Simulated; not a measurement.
# Neighbours in BaF₂, shell by shell

BaF₂, cubic, space group Fm3̄m (No. 225); a = 6.195 Å. The picture shows the structure after relaxing cell and atoms with r²SCAN.

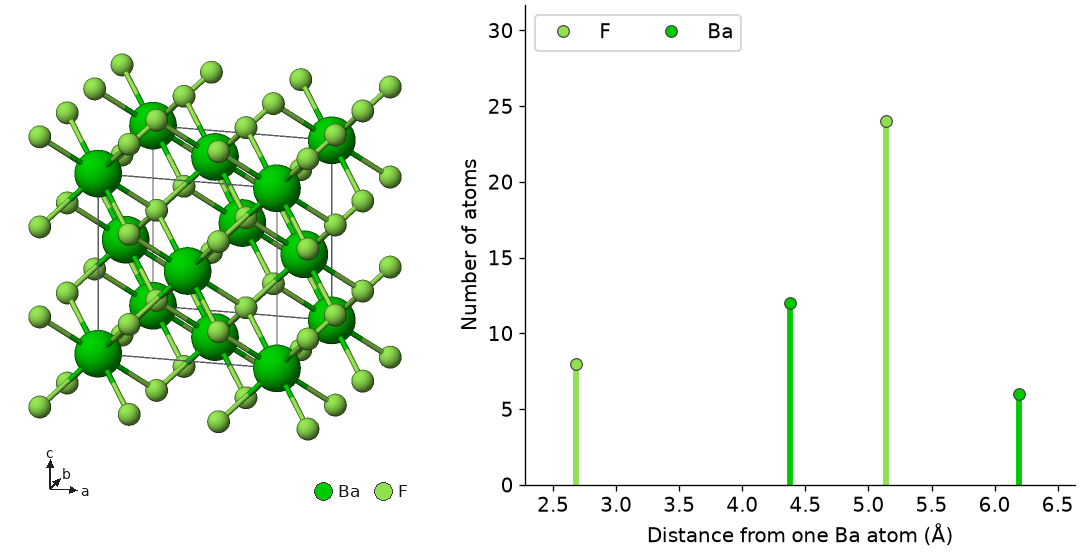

Counting outward from one Ba, the atoms come in shells: 8 F at 2.68 Å, 12 Ba at 4.38 Å, 24 F at 5.14 Å and 6 Ba at 6.19 Å. These are the distances at which a pair distribution function of the crystal peaks. The nearest other Ba atoms lie 4.38 Å away, 1.63 times as far as the first shell.

| distance (Å) | element | atoms |
| --- | --- | --- |
| 2.682 | F | 8 |
| 4.380 | Ba | 12 |
| 5.136 | F | 24 |
| 6.195 | Ba | 6 |

Run time: 4 s on 4 threads of Arm Neoverse V1, shared host (cell relaxation, r2SCAN, BaF2, 3 atoms, k-mesh 8×8×8, cutoff 500 eV).
